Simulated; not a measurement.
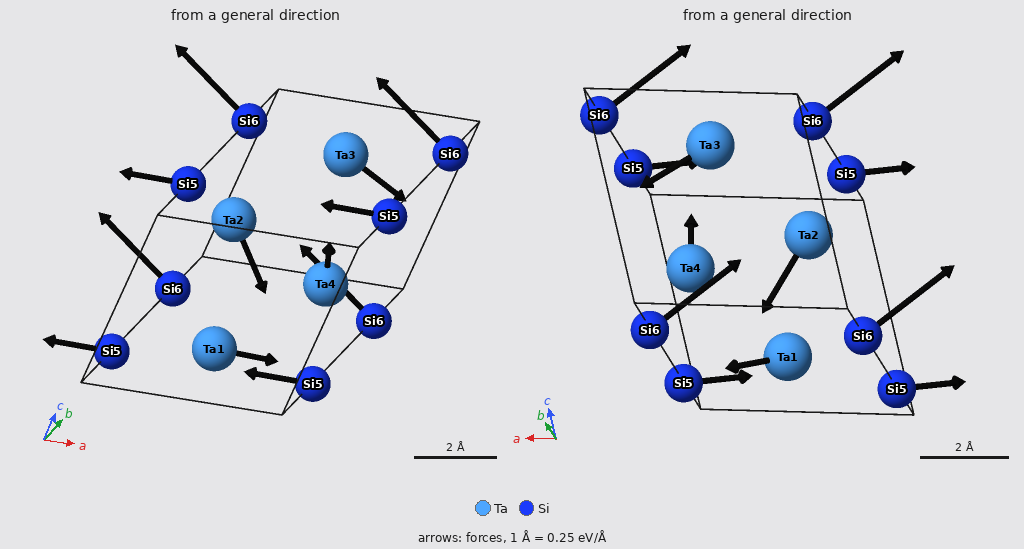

A spheres-only rendering, viewed from two general directions. The cell (the run's own, in a reduced setting) is outlined; an atom on or near a face, edge or corner is repeated at each equivalent position. The arrows are the computed forces on the atoms.

System: Ta2Si. Method used: unnamed code, DFT LDA, scalar-relativistic, plane waves, PAW. It ran with plane-wave cutoff 420 eV, k-points about 0.16 Å⁻¹ apart, Gaussian smearing of 0.15 eV, no spin polarisation.

Is this an equilibrium geometry?

Answer. No. The atoms still feel forces of up to about 0.57 eV/Å, far above a usual threshold of 0.01 to 0.03 eV/Å.

Which atom carries the strongest force?

Answer. Si6, about 0.57 eV/Å.

How do the mean forces compare between the elements?

Answer. Mean magnitudes: about Ta 0.32 eV/Å, Si 0.46 eV/Å.

It goes back to a structure listed in the Materials Project. The cell was then strained or its atoms displaced on purpose. It went into a calculation with the program.

The LDA single point behind this (6 atoms in its input) needed 4.2 min on 2 threads of AMD EPYC (Zen 3), with a peak memory of 1.3 GiB. Command: `dft run input.yaml --threads 2 --pin off --max-ram 5120MiB --backend cpu --events-out ev --progress --plain --runs-dir out`. The host was shared, and the program was a development build.
